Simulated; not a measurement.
## Run report: WO₃, molecular dynamics

System: WO₃.
Method: RKS BLYP/def2-SVP.

The geometry comes from this level: PBE0-D4/def2-TZVP. Figures and captions count atoms from 1; the log counts them from 0 in places.

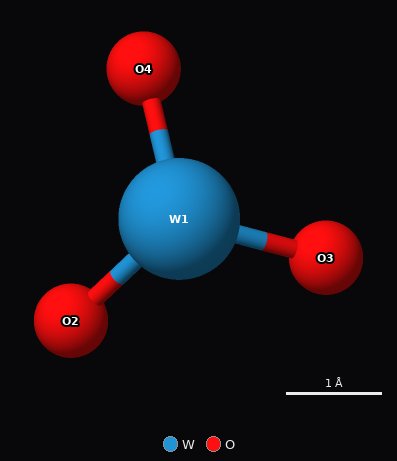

The input geometry (ball-and-stick view, seen at a tilt; atoms are numbered from 1 in the order of the input). Sticks mark near contacts.

## Input
```yaml
crystal:
  periodic: [false, false, false]
  atoms:
    - {symbol: W, position_ang: [0.414269, -0.219689, -0.026093]}
    - {symbol: O, position_ang: [0.503601, 1.168056, 0.978562]}
    - {symbol: O, position_ang: [-0.799154, -1.245968, 0.620071]}
    - {symbol: O, position_ang: [-0.118717, 0.297601, -1.572540]}
basis:
  gaussian: {orbitals: def2-SVP}
hamiltonian: {xc: {name: BLYP}}
md: {timestep: 0.5 fs, n_steps: 15, ensemble: nvt_nose_hoover, temperature: 1000, initial_velocities: maxwell_boltzmann, seed: 552}
scf: {omitted_lower_state_checks: [starts]}
```

Command:
```bash
dft run in.yaml --threads 4 --pin off --events-out ev --progress --plain --max-ram 3916MiB
```

## Output
```
Functional definition: BLYP
  name "BLYP"
  cite "Becke, Phys. Rev. A 38, 3098 (1988) doi:10.1103/PhysRevA.38.3098"
  cite "Lee, Yang & Parr, Phys. Rev. B 37, 785 (1988) doi:10.1103/PhysRevB.37.785"
  parameter beta = 0.0042
  parameter a = 0.04918
  parameter b = 0.132
  parameter c = 0.2533
  parameter d = 0.349
  exchange = b88_x(beta = beta)
  correlation = lyp_c(a = a, b = b, c = c, d = d)
these checks for a lower state are left out or cut short: starts
736 factors; their error is unknown
mean field evaluation 1: about -7935.4464 eV, gradient 1.2e2 eV
mean field evaluation 2: about -7540.7590 eV, gradient 3.9e2 eV
mean field evaluation 4: about -7962.8259 eV, gradient 1.9e1 eV
mean field evaluation 8: about -7963.6202 eV, gradient 9.9e-1 eV
mean field evaluation 16: about -7963.5919 eV, gradient 6.5e-4 eV
mean field -7963.59191550 eV, -292.6566049780 hartree, gradient 3.0e-5 eV, S^2 0.000000; 0 other end points of the search recorded, 0 dependent functions left out
the calculation of the forces begins
reference -7963.59223556 eV, -292.6566167402 hartree; 19, 19 occupied and 55, 55 virtual orbitals, 736 factors
md step     0: t =     0.00 fs  T =  1000.0 K  F+E_penalty+E_count = -7963.59191550 eV  E_kin = 0.258520 eV  conserved = -7963.33339550 eV  (28 SCF iters)
these checks for a lower state are left out or cut short: starts, cluster_reference, orbital_swaps, neighbouring_geometries, increment
736 factors; their error is unknown
mean field -7963.57919383 eV, -292.6561374652 hartree, gradient 1.5e-5 eV, S^2 0.000000; 0 other end points of the search recorded, 0 dependent functions left out
[... from here on the field's lines of each further geometry are left out, up to the last ...]
md step     1: t =     0.50 fs  T =   950.9 K  F+E_penalty+E_count = -7963.57919383 eV  E_kin = 0.245827 eV  conserved = -7963.33336729 eV  (32 SCF iters)
md step     2: t =     1.00 fs  T =   901.5 K  F+E_penalty+E_count = -7963.56639933 eV  E_kin = 0.233062 eV  conserved = -7963.33333813 eV  (32 SCF iters)
md step     3: t =     1.50 fs  T =   853.7 K  F+E_penalty+E_count = -7963.55400634 eV  E_kin = 0.220700 eV  conserved = -7963.33330924 eV  (33 SCF iters)
md step     4: t =     2.00 fs  T =   809.2 K  F+E_penalty+E_count = -7963.54248160 eV  E_kin = 0.209205 eV  conserved = -7963.33328201 eV  (33 SCF iters)
md step     5: t =     2.50 fs  T =   769.8 K  F+E_penalty+E_count = -7963.53226311 eV  E_kin = 0.199016 eV  conserved = -7963.33325769 eV  (33 SCF iters)
md step     6: t =     3.00 fs  T =   737.0 K  F+E_penalty+E_count = -7963.52373917 eV  E_kin = 0.190519 eV  conserved = -7963.33323764 eV  (33 SCF iters)
md step     7: t =     3.50 fs  T =   711.9 K  F+E_penalty+E_count = -7963.51722774 eV  E_kin = 0.184032 eV  conserved = -7963.33322300 eV  (33 SCF iters)
md step     8: t =     4.00 fs  T =   695.4 K  F+E_penalty+E_count = -7963.51295880 eV  E_kin = 0.179782 eV  conserved = -7963.33321474 eV  (33 SCF iters)
md step     9: t =     4.50 fs  T =   688.1 K  F+E_penalty+E_count = -7963.51106001 eV  E_kin = 0.177899 eV  conserved = -7963.33321339 eV  (33 SCF iters)
md step    10: t =     5.00 fs  T =   690.1 K  F+E_penalty+E_count = -7963.51154800 eV  E_kin = 0.178398 eV  conserved = -7963.33321923 eV  (33 SCF iters)
md step    11: t =     5.50 fs  T =   700.8 K  F+E_penalty+E_count = -7963.51432504 eV  E_kin = 0.181182 eV  conserved = -7963.33323202 eV  (33 SCF iters)
md step    12: t =     6.00 fs  T =   719.6 K  F+E_penalty+E_count = -7963.51918266 eV  E_kin = 0.186043 eV  conserved = -7963.33325113 eV  (33 SCF iters)
md step    13: t =     6.50 fs  T =   745.3 K  F+E_penalty+E_count = -7963.52581132 eV  E_kin = 0.192674 eV  conserved = -7963.33327558 eV  (33 SCF iters)
md step    14: t =     7.00 fs  T =   776.3 K  F+E_penalty+E_count = -7963.53381609 eV  E_kin = 0.200680 eV  conserved = -7963.33330405 eV  (33 SCF iters)
the calculation of the forces begins
reference -7963.54305691 eV, -292.6548094582 hartree; 19, 19 occupied and 55, 55 virtual orbitals, 736 factors
these checks for a lower state are left out or cut short: starts
736 factors; their error is unknown
mean field -7963.54273712 eV, -292.6547977061 hartree, gradient 1.7e-5 eV, S^2 0.000000; 0 other end points of the search recorded, 0 dependent functions left out
the calculation of the forces begins
reference -7963.54305691 eV, -292.6548094582 hartree; 19, 19 occupied and 55, 55 virtual orbitals, 736 factors
md step    15: t =     7.50 fs  T =   810.8 K  F+E_penalty+E_count = -7963.54273712 eV  E_kin = 0.209603 eV  conserved = -7963.33333510 eV  (12 SCF iters)
```

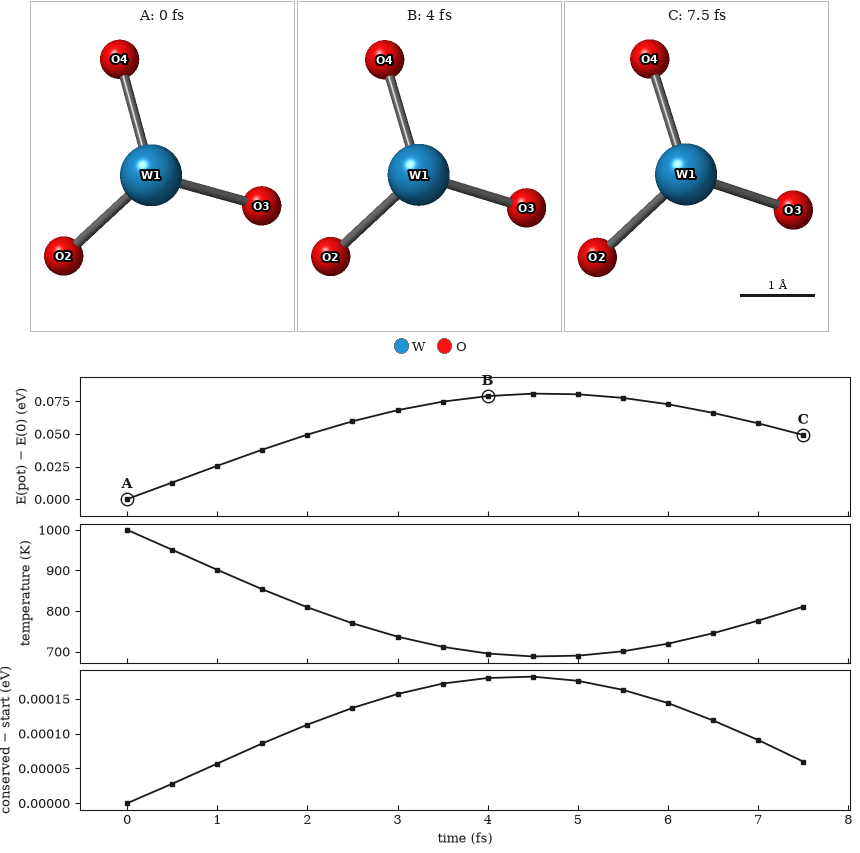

Frames of the molecular dynamics (ball-and-stick, seen on its broad side) above the curves, on which the letters mark them. The trajectory kept here has 16 frames over 7.5 fs. The temperature starts at 1000 K, ranges from 688 to 1000 K and averages 728 K over the second half. The potential energy ends 0.049 eV above its first value. The conserved quantity stays within 0.00018 eV. After an unweighted best fit of the last frame on the first, the root-mean-square displacement is 0.04 Å.

```
Total energy: -7963.54305691 eV, -292.6548094582 hartree
Atom 0 at     0.411019    -0.228579    -0.032044 Å, force     3.573775     1.849315     0.564127 eV/Å
Atom 1 at     0.474582     1.193832     1.002492 Å, force     0.003996    -0.188685    -0.198899 eV/Å
Atom 2 at    -0.765188    -1.215844     0.673604 Å, force    -2.659239    -1.902215     0.910346 eV/Å
Atom 3 at    -0.086315     0.343856    -1.581626 Å, force    -0.918532     0.241585    -1.275574 eV/Å
Dipole moment:     0.930766    -0.585588    -0.085102 e Å
Checks for a lower state left out: starts
```

## Trajectory as extended XYZ (Å, eV, eV/Å), 16 frames, from step=0 to step=15
```
4
Properties=species:S:1:pos:R:3:forces:R:3 step=0 time_fs=0.0 energy=-7963.59191 temperature=1000.0
W     0.4143   -0.2197   -0.0261    2.5092  -1.3305  -0.1579
O     0.5036    1.1681    0.9786   -0.1359   1.6386   1.1114
O    -0.7992   -1.2460    0.6201   -1.5580  -0.9965   0.7200
O    -0.1187    0.2976   -1.5725   -0.8153   0.6884  -1.6735
4
Properties=species:S:1:pos:R:3:forces:R:3 step=1 time_fs=0.5 energy=-7963.57919 temperature=950.9
W     0.4137   -0.2203   -0.0265    2.7963  -1.1103  -0.0930
O     0.5018    1.1686    0.9794   -0.1291   1.5844   1.0742
O    -0.7943   -1.2421    0.6225   -1.7887  -1.1802   0.8069
O    -0.1155    0.3000   -1.5711   -0.8785   0.7061  -1.7882
4
Properties=species:S:1:pos:R:3:forces:R:3 step=2 time_fs=1.0 energy=-7963.56640 temperature=901.5
W     0.4132   -0.2209   -0.0269    3.0644  -0.8782  -0.0306
O     0.4999    1.1693    0.9803   -0.1222   1.5154   1.0264
O    -0.7897   -1.2385    0.6251   -2.0076  -1.3549   0.8893
O    -0.1124    0.3025   -1.5699   -0.9346   0.7177  -1.8851
4
Properties=species:S:1:pos:R:3:forces:R:3 step=3 time_fs=1.5 energy=-7963.55401 temperature=853.7
W     0.4127   -0.2215   -0.0273    3.3097  -0.6372   0.0288
O     0.4980    1.1703    0.9814   -0.1151   1.4324   0.9684
O    -0.7854   -1.2350    0.6279   -2.2115  -1.5181   0.9655
O    -0.1094    0.3051   -1.5690   -0.9831   0.7229  -1.9627
4
Properties=species:S:1:pos:R:3:forces:R:3 step=4 time_fs=2.0 energy=-7963.54248 temperature=809.2
W     0.4123   -0.2221   -0.0277    3.5285  -0.3905   0.0850
O     0.4962    1.1715    0.9827   -0.1078   1.3365   0.9010
O    -0.7814   -1.2318    0.6307   -2.3972  -1.6671   1.0338
O    -0.1066    0.3078   -1.5685   -1.0235   0.7211  -2.0199
4
Properties=species:S:1:pos:R:3:forces:R:3 step=5 time_fs=2.5 energy=-7963.53226 temperature=769.8
W     0.4119   -0.2227   -0.0281    3.7174  -0.1415   0.1380
O     0.4942    1.1729    0.9841   -0.1002   1.2288   0.8250
O    -0.7778   -1.2289    0.6338   -2.5617  -1.7995   1.0926
O    -0.1040    0.3106   -1.5682   -1.0555   0.7122  -2.0556
4
Properties=species:S:1:pos:R:3:forces:R:3 step=6 time_fs=3.0 energy=-7963.52374 temperature=737.0
W     0.4116   -0.2234   -0.0286    3.8732   0.1066   0.1878
O     0.4923    1.1745    0.9856   -0.0921   1.1107   0.7412
O    -0.7746   -1.2262    0.6370   -2.7023  -1.9131   1.1402
O    -0.1015    0.3135   -1.5682   -1.0787   0.6959  -2.0692
4
Properties=species:S:1:pos:R:3:forces:R:3 step=7 time_fs=3.5 energy=-7963.51723 temperature=711.9
W     0.4113   -0.2240   -0.0290    3.9934   0.3504   0.2349
O     0.4904    1.1763    0.9872   -0.0837   0.9835   0.6506
O    -0.7718   -1.2238    0.6403   -2.8166  -2.0059   1.1752
O    -0.0991    0.3165   -1.5685   -1.0931   0.6721  -2.0606
4
Properties=species:S:1:pos:R:3:forces:R:3 step=8 time_fs=4.0 energy=-7963.51296 temperature=695.4
W     0.4111   -0.2246   -0.0294    4.0760   0.5869   0.2794
O     0.4884    1.1782    0.9889   -0.0747   0.8486   0.5541
O    -0.7694   -1.2217    0.6439   -2.9025  -2.0763   1.1964
O    -0.0970    0.3197   -1.5692   -1.0988   0.6408  -2.0299
4
Properties=species:S:1:pos:R:3:forces:R:3 step=9 time_fs=4.5 energy=-7963.51106 temperature=688.1
W     0.4109   -0.2252   -0.0298    4.1195   0.8132   0.3220
O     0.4865    1.1802    0.9908   -0.0652   0.7075   0.4528
O    -0.7675   -1.2199    0.6476   -2.9586  -2.1230   1.2027
O    -0.0950    0.3229   -1.5701   -1.0957   0.6024  -1.9776
4
Properties=species:S:1:pos:R:3:forces:R:3 step=10 time_fs=5.0 energy=-7963.51155 temperature=690.1
W     0.4108   -0.2258   -0.0302    4.1234   1.0269   0.3632
O     0.4845    1.1823    0.9926   -0.0551   0.5617   0.3477
O    -0.7660   -1.2184    0.6515   -2.9839  -2.1455   1.1935
O    -0.0931    0.3262   -1.5714   -1.0843   0.5569  -1.9044
4
Properties=species:S:1:pos:R:3:forces:R:3 step=11 time_fs=5.5 energy=-7963.51433 temperature=700.8
W     0.4108   -0.2264   -0.0305    4.0875   1.2259   0.4035
O     0.4825    1.1845    0.9946   -0.0445   0.4127   0.2399
O    -0.7650   -1.2173    0.6556   -2.9782  -2.1434   1.1682
O    -0.0915    0.3296   -1.5729   -1.0649   0.5048  -1.8116
4
Properties=species:S:1:pos:R:3:forces:R:3 step=12 time_fs=6.0 energy=-7963.51918 temperature=719.6
W     0.4107   -0.2270   -0.0309    4.0129   1.4085   0.4434
O     0.4806    1.1868    0.9965   -0.0332   0.2618   0.1304
O    -0.7644   -1.2164    0.6598   -2.9416  -2.1170   1.1268
O    -0.0899    0.3331   -1.5747   -1.0380   0.4467  -1.7005
4
Properties=species:S:1:pos:R:3:forces:R:3 step=13 time_fs=6.5 energy=-7963.52581 temperature=745.3
W     0.4108   -0.2275   -0.0313    3.9008   1.5737   0.4832
O     0.4786    1.1892    0.9985   -0.0214   0.1104   0.0201
O    -0.7642   -1.2159    0.6643   -2.8752  -2.0671   1.0696
O    -0.0886    0.3366   -1.5768   -1.0042   0.3830  -1.5729
4
Properties=species:S:1:pos:R:3:forces:R:3 step=14 time_fs=7.0 energy=-7963.53382 temperature=776.3
W     0.4109   -0.2281   -0.0317    3.7535   1.7207   0.5234
O     0.4766    1.1915    1.0005   -0.0090  -0.0402  -0.0899
O    -0.7645   -1.2157    0.6689   -2.7804  -1.9950   0.9971
O    -0.0874    0.3402   -1.5791   -0.9641   0.3144  -1.4306
4
Properties=species:S:1:pos:R:3:forces:R:3 step=15 time_fs=7.5 energy=-7963.54274 temperature=810.8
W     0.4110   -0.2286   -0.0320    3.5738   1.8493   0.5641
O     0.4746    1.1938    1.0025    0.0040  -0.1887  -0.1989
O    -0.7652   -1.2158    0.6736   -2.6592  -1.9022   0.9103
O    -0.0863    0.3439   -1.5816   -0.9185   0.2416  -1.2756
```

## Key numbers

```json
{"quantity": "outcome", "value": "finished"}
{"quantity": "mean temperature over the second half", "value": "728 K"}
{"quantity": "trajectory", "value": "15 steps, 7.5 fs"}
{"quantity": "ensemble", "value": "nvt_nose_hoover"}
{"quantity": "temperature in the input", "value": "1000 K"}
{"quantity": "time step", "value": "0.5 fs"}
{"quantity": "potential energy (last step)", "value": "−7963.5431 eV"}
{"quantity": "SCF solution under orbital rotations (last step)", "value": "stable"}
{"quantity": "largest force (length of the vector) (last step)", "value": "4.063 eV/Å"}
{"quantity": "dipole moment (last step)", "value": "5.30 D"}
{"quantity": "hardware", "value": "4 threads of Arm Neoverse V2, 23 GiB of memory available, shared host"}
{"quantity": "wall time", "value": "9 s (CPU time 31 s)"}
{"quantity": "peak memory", "value": "0.31 GiB"}
```

## Notes

So short a trajectory is not equilibrated.
